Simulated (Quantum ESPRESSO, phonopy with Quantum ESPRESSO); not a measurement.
# SiC (Moissanite 3C): linear response and finite displacements, part 2 of 4

Aim: phonons of SiC (Moissanite 3C) by perturbation theory and by displaced supercells.

Quantum ESPRESSO 7.5; DFT LDA, scalar-relativistic, plane waves, PseudoDojo norm-conserving pseudopotentials.

So far. Step 2 (A first look): A gap of 1.3 eV opens on this mesh, so the crystal is taken as an insulator; the start stands at -5.0 GPa. Step 4 (Ground state): The cell stands at -0.069 GPa, close enough for phonons. The relaxed cell has a = 4.326 Å (conventional setting).

### 5. Linear response on the mesh

Linear response treats each wavevector in the unit cell, with no supercell; the 2×2×2 mesh fixes the range of the force constants to be had.

Contents of ph.in:

```
phonons
&inputph
   prefix = 'x'
   outdir = './tmp'
   fildyn = 'x.dyn'
   tr2_ph = 1.0d-18
   epsil = .true.
   ldisp = .true.
   nq1 = 2
   nq2 = 2
   nq3 = 2
/
```

Run with:

```sh
$ OMP_NUM_THREADS=1 mpirun -n 4 ph.x -nk 4 -in ph.in > ph.out
```

Numbers of over 12 decimals in the logs are rounded to 6 here.

The program printed:

```text
[banners, grids, parts of the stress and lines that vanish by symmetry left out]
[banner, memory and clock lines left out]
Program PHONON v.7.5

     ./tmp/x.save/

     IMPORTANT: XC functional enforced from input :
     Exchange-correlation= PW
                           (   1   4   0   0   0   0   0)
     Any further DFT definition will be discarded
     Please, verify this is what you really want

     G-vector sticks info

     Reading collected, re-writing distributed wavefunctions in ./tmp/

     Dynamical matrices for ( 2, 2, 2)  uniform grid of q-points
     (   3 q-points):
       N         xq(1)         xq(2)         xq(3)
       1   0.000000000   0.000000000   0.000000000
       2   0.353553391  -0.353553391   0.353553391
       3   0.000000000  -0.707106781   0.000000000

     Number and degeneracy of irreps per q-point
       N         xq(1)         xq(2)         xq(3)   N irreps
       1   0.000000000   0.000000000   0.000000000       2
        3   3
       2   0.353553391  -0.353553391   0.353553391       4
        1   1   2   2
       3   0.000000000  -0.707106781   0.000000000       4
        1   1   2   2

     Calculation of q =    0.0000000   0.0000000   0.0000000

     phonons

     bravais-lattice index     =            0
     lattice parameter (alat)  =       5.7800  a.u.
     unit-cell volume          =     136.5437 (a.u.)^3
     number of atoms/cell      =            2
     number of atomic types    =            2
     kinetic-energy cut-off    =      82.0000  Ry
     charge density cut-off    =     328.0000  Ry
     convergence threshold     =      1.0E-18
     beta                      =       0.7000
     number of iterations used =            4
     Exchange-correlation= PW
                           (   1   4   0   0   0   0   0)

     celldm(1)=    5.78001  celldm(2)=    0.00000  celldm(3)=    0.00000
     celldm(4)=    0.00000  celldm(5)=    0.00000  celldm(6)=    0.00000

     crystal axes: (cart. coord. in units of alat)
               a(1) = ( -0.7071  0.0000  0.7071 )
               a(2) = (  0.0000  0.7071  0.7071 )
               a(3) = ( -0.7071  0.7071  0.0000 )

     reciprocal axes: (cart. coord. in units 2 pi/alat)
               b(1) = ( -0.7071 -0.7071  0.7071 )
               b(2) = (  0.7071  0.7071  0.7071 )
               b(3) = ( -0.7071  0.7071 -0.7071 )

     Atoms inside the unit cell:

     Cartesian axes

     site n.  atom      mass           positions (alat units)
        1  Si     28.0850   tau(    1) = (    0.00000    0.00000    0.00000  )
        2  C      12.0110   tau(    2) = (   -0.35355    0.35355    0.35355  )

     Computing dynamical matrix for
                    q = (   0.0000000   0.0000000   0.0000000 )

     25 Sym.Ops. (with q -> -q+G )

     G cutoff =  277.5696  (  13731 G-vectors)     FFT grid: ( 36, 36, 36)
     number of k points=    47

     PseudoPot. # 1 for Si read from file:
     ./pseudo/Si.upf
     Pseudo is Norm-conserving + core correction, Zval =  4.0

     PseudoPot. # 2 for C  read from file:
     ./pseudo/C.upf
     Pseudo is Norm-conserving + core correction, Zval =  4.0

     Mode symmetry, T_d (-43m)  point group:

     Electric field:
     Dielectric constant
     Born effective charges in two ways

     Atomic displacements:
     There are    2 irreducible representations

     Representation     1      3 modes -  To be done

     Representation     2      3 modes -  To be done

     Alpha used in Ewald sum =   2.8000

     Electric Fields Calculation

      iter #   1   av.it.:   6.9
      thresh= 1.000E-02 alpha_mix =  0.700 |ddv_scf|^2 =  7.694E-08

      [... iterations left out ...]
      iter #   7   av.it.:  11.6
      thresh= 7.733E-10 alpha_mix =  0.700 |ddv_scf|^2 =  1.757E-20

     End of electric fields calculation

          Dielectric constant in cartesian axis

          (       6.907788214      -0.000000000       0.000000000 )
          (      -0.000000000       6.907788214      -0.000000000 )
          (      -0.000000000      -0.000000000       6.907788214 )

          Effective charges (d Force / dE) in cartesian axis without acoustic sum rule applied (asr)

           atom    1  Si    Mean Z*:        2.72025
      Ex  (        2.72025        0.00000       -0.00000 )
      Ey  (        0.00000        2.72025       -0.00000 )
      Ez  (       -0.00000       -0.00000        2.72025 )
           atom    2  C     Mean Z*:       -2.72762
      Ex  (       -2.72762       -0.00000        0.00000 )
      Ey  (       -0.00000       -2.72762        0.00000 )
      Ez  (        0.00000        0.00000       -2.72762 )

          Effective charges Sum: Mean:       -0.00737
             -0.00737       -0.00000        0.00000
             -0.00000       -0.00737        0.00000
              0.00000        0.00000       -0.00737

          Effective charges (d Force / dE) in cartesian axis with asr applied:
           atom    1  Si    Mean Z*:        2.72393
      E*x (        2.72393        0.00000       -0.00000 )
      E*y (        0.00000        2.72393       -0.00000 )
      E*z (       -0.00000       -0.00000        2.72393 )
           atom    2  C     Mean Z*:       -2.72393
      E*x (       -2.72393       -0.00000        0.00000 )
      E*y (       -0.00000       -2.72393        0.00000 )
      E*z (        0.00000        0.00000       -2.72393 )

     Representation #   1 modes #   1   2   3

     Self-consistent Calculation

      iter #   1   av.it.:   7.3
      thresh= 1.000E-02 alpha_mix =  0.700 |ddv_scf|^2 =  2.144E-07

      [... iterations left out ...]
      iter #   7   av.it.:  11.6
      thresh= 5.277E-10 alpha_mix =  0.700 |ddv_scf|^2 =  1.617E-19

     End of self-consistent calculation

     Convergence has been achieved

     Representation #   2 modes #   4   5   6

     Self-consistent Calculation

      iter #   1   av.it.:   5.9
      thresh= 1.000E-02 alpha_mix =  0.700 |ddv_scf|^2 =  6.227E-09

      [... iterations left out ...]
      iter #   7   av.it.:  11.7
      thresh= 2.265E-10 alpha_mix =  0.700 |ddv_scf|^2 =  1.602E-19

     End of self-consistent calculation

     Convergence has been achieved

     Number of q in the star =    1
     List of q in the star:
          1   0.000000000   0.000000000   0.000000000

          Dielectric constant in cartesian axis

          (       6.907788214      -0.000000000       0.000000000 )
          (      -0.000000000       6.907788214      -0.000000000 )
          (      -0.000000000      -0.000000000       6.907788214 )

          Effective charges (d Force / dE) in cartesian axis without acoustic sum rule applied (asr)

           atom    1  Si    Mean Z*:        2.72025
      Ex  (        2.72025        0.00000       -0.00000 )
      Ey  (        0.00000        2.72025       -0.00000 )
      Ez  (       -0.00000       -0.00000        2.72025 )
           atom    2  C     Mean Z*:       -2.72762
      Ex  (       -2.72762       -0.00000        0.00000 )
      Ey  (       -0.00000       -2.72762        0.00000 )
      Ez  (        0.00000        0.00000       -2.72762 )

          Effective charges Sum: Mean:       -0.00737
             -0.00737       -0.00000        0.00000
             -0.00000       -0.00737        0.00000
              0.00000        0.00000       -0.00737

          Effective charges (d Force / dE) in cartesian axis with asr applied:
           atom    1  Si    Mean Z*:        2.72393
      E*x (        2.72393        0.00000       -0.00000 )
      E*y (        0.00000        2.72393       -0.00000 )
      E*z (       -0.00000       -0.00000        2.72393 )
           atom    2  C     Mean Z*:       -2.72393
      E*x (       -2.72393       -0.00000        0.00000 )
      E*y (       -0.00000       -2.72393        0.00000 )
      E*z (        0.00000        0.00000       -2.72393 )

          Effective charges (d P / du) in cartesian axis

           atom      1Si
      Px  (        2.72025       -0.00000       -0.00000 )
      Py  (        0.00000        2.72025       -0.00000 )
      Pz  (       -0.00000       -0.00000        2.72025 )
           atom      2C
      Px  (       -2.72762       -0.00000        0.00000 )
      Py  (       -0.00000       -2.72762        0.00000 )
      Pz  (       -0.00000       -0.00000       -2.72762 )

     Diagonalizing the dynamical matrix

     q = (    0.000000000   0.000000000   0.000000000 )

 **************************************************************************
     freq (    1) =       0.030217 [THz] =       1.007946 [cm-1]
     freq (    2) =       0.030217 [THz] =       1.007946 [cm-1]
     freq (    3) =       0.030217 [THz] =       1.007946 [cm-1]
     freq (    4) =      23.927088 [THz] =     798.121758 [cm-1]
     freq (    5) =      23.927088 [THz] =     798.121758 [cm-1]
     freq (    6) =      23.927088 [THz] =     798.121758 [cm-1]
 **************************************************************************

     Mode symmetry, T_d (-43m)  point group:

     freq (   1-   3) =          1.0  [cm-1]   --> T_2  G_15 P_4   I+R
     freq (   4-   6) =        798.1  [cm-1]   --> T_2  G_15 P_4   I+R

     Calculation of q =    0.3535534  -0.3535534   0.3535534
     [... set-up and bands at k+q left out ...]

     Mode symmetry, C_3v (3m)   point group:

     Atomic displacements:
     There are    4 irreducible representations

     Representation     1      1 modes -  To be done

     Representation     2      1 modes -  To be done

     Representation     3      2 modes -  To be done

     Representation     4      2 modes -  To be done

     Message from routine init_vloc:
     Interpolation table for Vloc re-allocated

     Alpha used in Ewald sum =   2.8000

     Representation #   1 mode #   1

     Self-consistent Calculation

      iter #   1   av.it.:   7.1
      thresh= 1.000E-02 alpha_mix =  0.700 |ddv_scf|^2 =  2.963E-05

      [... iterations left out ...]
      iter #  10   av.it.:  10.2
      thresh= 1.730E-10 alpha_mix =  0.700 |ddv_scf|^2 =  1.150E-19

     End of self-consistent calculation

     Convergence has been achieved

     Representation #   2 mode #   2

     Self-consistent Calculation

[...]
[... iterations left out ...]
[...]
End of self-consistent calculation

     Convergence has been achieved

     Representation #   3 modes #   3   4

     Self-consistent Calculation

[...]
[... iterations left out ...]
[...]
End of self-consistent calculation

     Convergence has been achieved

     Representation #   4 modes #   5   6

     Self-consistent Calculation

[...]
[... iterations left out ...]
[...]
End of self-consistent calculation

     Convergence has been achieved

     Number of q in the star =    4
     List of q in the star:
          1   0.353553391  -0.353553391   0.353553391
          2  -0.353553391   0.353553391   0.353553391
          3   0.353553391   0.353553391  -0.353553391
          4  -0.353553391  -0.353553391  -0.353553391

     Diagonalizing the dynamical matrix

     q = (    0.353553391  -0.353553391   0.353553391 )

 **************************************************************************
     freq (    1) =       7.810162 [THz] =     260.518951 [cm-1]
     freq (    2) =       7.810162 [THz] =     260.518951 [cm-1]
     freq (    3) =      18.456751 [THz] =     615.650931 [cm-1]
     freq (    4) =      23.168611 [THz] =     772.821678 [cm-1]
     freq (    5) =      23.168611 [THz] =     772.821678 [cm-1]
     freq (    6) =      25.235008 [THz] =     841.749269 [cm-1]
 **************************************************************************

     Mode symmetry, C_3v (3m)   point group:

     freq (   1-   2) =        260.5  [cm-1]   --> E    L_3
     freq (   3-   3) =        615.7  [cm-1]   --> A_1  L_1
     freq (   4-   5) =        772.8  [cm-1]   --> E    L_3
     freq (   6-   6) =        841.7  [cm-1]   --> A_1  L_1

     Calculation of q =    0.0000000  -0.7071068   0.0000000
     [... set-up and bands at k+q left out ...]

     Mode symmetry, D_2d (-42m) point group:

     Atomic displacements:
     There are    4 irreducible representations

     Representation     1      1 modes -  To be done

     Representation     2      1 modes -  To be done

     Representation     3      2 modes -  To be done

     Representation     4      2 modes -  To be done

     Alpha used in Ewald sum =   2.8000

     Representation #   1 mode #   1

     Self-consistent Calculation

[...]
[... iterations left out ...]
[...]
End of self-consistent calculation

     Convergence has been achieved

     Representation #   2 mode #   2

     Self-consistent Calculation

[...]
[... iterations left out ...]
[...]
End of self-consistent calculation

     Convergence has been achieved

     Representation #   3 modes #   3   4

     Self-consistent Calculation

      iter #   1   av.it.:   7.3
      thresh= 1.000E-02 alpha_mix =  0.700 |ddv_scf|^2 =  1.307E-06

      [... iterations left out ...]
      iter #   7   av.it.:  11.4
      thresh= 6.817E-10 alpha_mix =  0.700 |ddv_scf|^2 =  4.040E-19

     End of self-consistent calculation

     Convergence has been achieved

     Representation #   4 modes #   5   6

     Self-consistent Calculation

      iter #   1   av.it.:   6.3
      thresh= 1.000E-02 alpha_mix =  0.700 |ddv_scf|^2 =  1.595E-07

      [... iterations left out ...]
      iter #   7   av.it.:  11.1
      thresh= 4.477E-10 alpha_mix =  0.700 |ddv_scf|^2 =  2.926E-19

     End of self-consistent calculation

     Convergence has been achieved

     Number of q in the star =    3
     List of q in the star:
          1   0.000000000  -0.707106781   0.000000000
          2   0.000000000   0.000000000  -0.707106781
          3  -0.707106781   0.000000000  -0.000000000

     Diagonalizing the dynamical matrix

     q = (    0.000000000  -0.707106781   0.000000000 )

 **************************************************************************
     freq (    1) =      10.982724 [THz] =     366.344243 [cm-1]
     freq (    2) =      10.982724 [THz] =     366.344243 [cm-1]
     freq (    3) =      19.028336 [THz] =     634.716971 [cm-1]
     freq (    4) =      23.046017 [THz] =     768.732367 [cm-1]
     freq (    5) =      23.046017 [THz] =     768.732367 [cm-1]
     freq (    6) =      24.898662 [THz] =     830.529956 [cm-1]
 **************************************************************************

     Mode symmetry, D_2d (-42m) point group:

     freq (   1-   2) =        366.3  [cm-1]   --> E    X_5  W_3
     freq (   3-   3) =        634.7  [cm-1]   --> B_2  X_3  W_2
     freq (   4-   5) =        768.7  [cm-1]   --> E    X_5  W_3
     freq (   6-   6) =        830.5  [cm-1]   --> A_1  X_1  W_1
```

Wall time 2.8 min (4 MPI ranks of Arm Neoverse V1, shared host).

Numbers from this step:

```yaml
miss_of_the_charge_sum_rule: 0.007370 e
largest_acoustic_frequency_at_the_zone_centre_before_the_sum_rule: 1.01 cm⁻¹
highest_optical_zone_centre_mode_no_lo_to_term: 798.1 cm⁻¹
lowest_optical_zone_centre_mode: 798.1 cm⁻¹
mean_high_frequency_dielectric_constant: 6.908
largest_born_charge_in_size_third_of_the_trace: 2.728 e
lowest_mode_on_the_q_mesh_acoustic_ones_at_the_zone_centre_apart: 260.5 cm⁻¹
```

Frequencies (cm⁻¹) at each irreducible wavevector; negative means imaginary. Frequencies by wavevector:

| q (fractions) | star | mode 1 | mode 2 | mode 3 | mode 4 | mode 5 | mode 6 |
| --- | --- | --- | --- | --- | --- | --- | --- |
| 0 0 0 | 1 | 1.01 | 1.01 | 1.01 | 798.1 | 798.1 | 798.1 |
| 0 0 -0.5 | 4 | 260.5 | 260.5 | 615.6 | 772.8 | 772.8 | 841.8 |
| 0 -0.5 -0.5 | 3 | 366.3 | 366.3 | 634.7 | 768.7 | 768.7 | 830.5 |

Born charge (rows field, columns displacement), before the sum rule (e), principal values of the symmetric part by kind of site:

| atom | atoms with these values | low | middle | high | mean |
| --- | --- | --- | --- | --- | --- |
| Si1 | 1 | 2.72 | 2.72 | 2.72 | 2.72 |
| C2 | 1 | -2.73 | -2.73 | -2.73 | -2.73 |

In full for Si1:

```
2.72 0.00 0.00
0.00 2.72 0.00
0.00 0.00 2.72
```

High-frequency dielectric tensor:

```
6.91 0.00 0.00
0.00 6.91 0.00
0.00 0.00 6.91
```

The acoustic modes at Γ come out as far as 1.0 cm⁻¹ from zero, where they should vanish, a small numerical error; the Born charges miss their sum rule by 0.0074 e, which is good.

### 6. Fourier transform to real space

The dynamical matrices of the mesh are Fourier-transformed to force constants in real space, after the long-range dipole part is taken out.

Contents of q2r.in:

```
&input
   fildyn = 'x.dyn'
   zasr = 'simple'
   flfrc = 'x.fc'
/
```

Run with:

```sh
$ q2r.x < q2r.in > q2r.out
```

The program printed:

```text
[banners, grids, parts of the stress and lines that vanish by symmetry left out]
[banner, memory and clock lines left out]
Program Q2R v.7.5

  reading grid info from file x.dyn0

  reading force constants from file x.dyn1
 macroscopic fields = T
   6.90779  -0.00000  -0.00000
  -0.00000   6.90779  -0.00000
[...]
na=            1
[...]
na=            2
[...]
-0.00000  -2.72762   0.00000
   0.00000   0.00000  -2.72762
  alpha Ewald:   0.846249
  nqs=            1
 q=   0.00000000  0.00000000  0.00000000
  reading force constants from file x.dyn2
  alpha Ewald:   0.846249
  nqs=            4
 q=   0.35355339 -0.35355339  0.35355339
[...]
reading force constants from file x.dyn3
  alpha Ewald:   0.846249
  nqs=            3
[...]
q=   0.00000000  0.00000000 -0.70710678
 q=  -0.70710678  0.00000000 -0.00000000

      q-space grid ok, #points =    8

      fft-check warning: sum of imaginary terms = 2.863163E-09
```

The job ended after 0.45 s (1 thread).

### 7. Interpolated phonon bands

From the force constants any wavevector is cheap; points of the mesh come back as solved, but for the sum rule and, in polar crystals, the LO-TO term at Γ; the rest is interpolation.

Contents of matdyn.in:

```
&input
   asr = 'simple'
   flfrc = 'x.fc'
   flfrq = 'x.freq'
   flvec = 'x.modes'
   q_in_band_form = .true.
   q_in_cryst_coord = .true.
/
8
  0.0000000   0.0000000   0.0000000  12  ! GAMMA
  0.0000000   0.5000000   0.5000000  12  ! X
 -0.0000000   0.6250000   0.3750000   1  ! U
 -0.3750000   0.3750000  -0.0000000  12  ! K
  0.0000000   0.0000000   0.0000000  12  ! GAMMA
 -0.0000000   0.5000000  -0.0000000  12  ! L
 -0.2500000   0.5000000   0.2500000  12  ! W
  0.0000000   0.5000000   0.5000000   1  ! X
```

Run with:

```sh
$ matdyn.x -in matdyn.in > matdyn.out
```

The program printed:

```text
[banner, memory and clock lines left out]
Program MATDYN v.7.5

 mass for atomic type   1 not given; uses mass from file x.fc
 mass for atomic type   2 not given; uses mass from file x.fc
```

Run time: 0.46 s. Hardware: 1 thread.

This step gave:

```
lowest frequency on the path : 0 cm⁻¹
```

Matdyn.x, sum rule simple. The phonon branches at the labelled points (cm⁻¹):

| point | branch 1 | branch 2 | branch 3 | branch 4 | branch 5 | branch 6 |
| --- | --- | --- | --- | --- | --- | --- |
| Γ | 0 | 0 | 0 | 798 | 798 | 973 |
| X | 366 | 366 | 635 | 769 | 769 | 830 |
| U | 341 | 466 | 575 | 768 | 776 | 816 |
| jump to K | 341 | 466 | 575 | 768 | 776 | 816 |
| Γ | 0 | 0 | 0 | 798 | 798 | 973 |
| L | 260 | 260 | 616 | 773 | 773 | 842 |
| W | 393 | 468 | 551 | 770 | 779 | 807 |
| X | 366 | 366 | 635 | 769 | 769 | 830 |

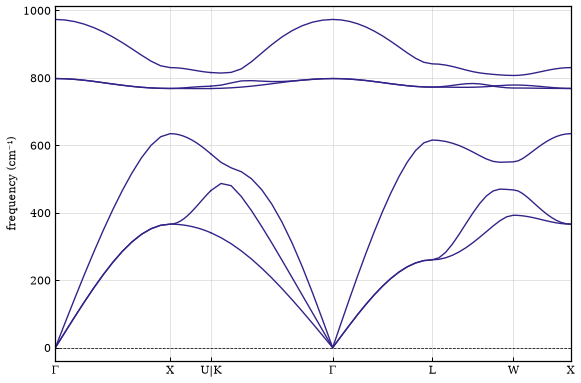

Phonon branches along the path.

All branches are real along the path.

### 8. Density of states

Sums over the zone need many more wavevectors than were solved, so the interpolation is sampled on a dense mesh.

Contents of matdyn.in:

```
&input
   asr = 'simple'
   flfrc = 'x.fc'
   dos = .true.
   fldos = 'x.dos'
   nk1 = 18
   nk2 = 18
   nk3 = 18
   deltaE = 1.0
/
```

Run with:

```sh
$ matdyn.x -in matdyn.in > matdyn.out
```

The program printed:

```text
[banner, memory and clock lines left out]
Program MATDYN v.7.5

 mass for atomic type   1 not given; uses mass from file x.fc
 mass for atomic type   2 not given; uses mass from file x.fc
```

Wall time 13 s (1 thread).

This step gave:

| Item | Value |
| --- | --- |
| share of modes beyond 3i cm⁻¹ on the dense interpolated mesh | 0 |

The phonon density of states has structure finer than the step of the table below, so its rows give means over 50 cm⁻¹, whole bins alone (the curve runs from 0 to 972 cm⁻¹). Peaks (cm⁻¹: height): total 774.0: 0.114, 816.0: 0.0220; C 774.0: 0.0906, 816.0: 0.0197; Si 360.0: 0.00891, 558.0: 0.0118, 774.0: 0.0231, 786.0: 0.0207.

Tetrahedra. Table of phonon density of states by wavenumber; means over each step; values in 1/cm⁻¹/cell:

| wavenumber (cm⁻¹) | total | C | Si |
| --- | --- | --- | --- |
| 50 | 1.2e-4 | 3.4e-5 | 8.1e-5 |
| 100 | 5.7e-4 | 1.7e-4 | 4.0e-4 |
| 150 | 0.00145 | 4.1e-4 | 0.00103 |
| 200 | 0.00297 | 8.1e-4 | 0.00216 |
| 250 | 0.00666 | 0.00170 | 0.00496 |
| 300 | 0.00990 | 0.00230 | 0.00761 |
| 350 | 0.0104 | 0.00207 | 0.00834 |
| 400 | 0.00613 | 0.00118 | 0.00495 |
| 450 | 0.00588 | 0.00109 | 0.00480 |
| 500 | 0.00299 | 5.5e-4 | 0.00243 |
| 550 | 0.00889 | 7.4e-4 | 0.00815 |
| 600 | 0.00399 | 1.9e-4 | 0.00380 |
| 650 | 5.5e-5 | 1.0e-6 | 5.4e-5 |
| 700 | 0 | 0 | 0 |
| 750 | 0.0115 | 0.00923 | 0.00223 |
| 800 | 0.0341 | 0.0273 | 0.00685 |
| 850 | 0.00894 | 0.00807 | 8.7e-4 |
| 900 | 0.00388 | 0.00306 | 8.2e-4 |

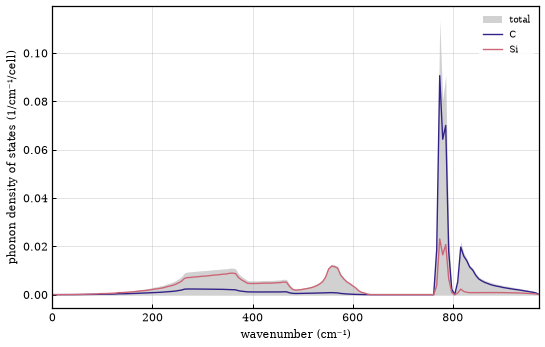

Phonon density of states, plotted against wavenumber.

[end of part 2 of 4]

[Host names and launcher messages were left out of these logs when they were recorded.]

[Logs are printed without paths, hosts, clocks, repeated set-up lines and the standing remarks that a program may print on its own settings, such as how far it seeks lower states.]

[Hosts, paths, dates, database ids (printed as entryN), source tags and the programs' standing remarks are cut or masked in the printed files.]
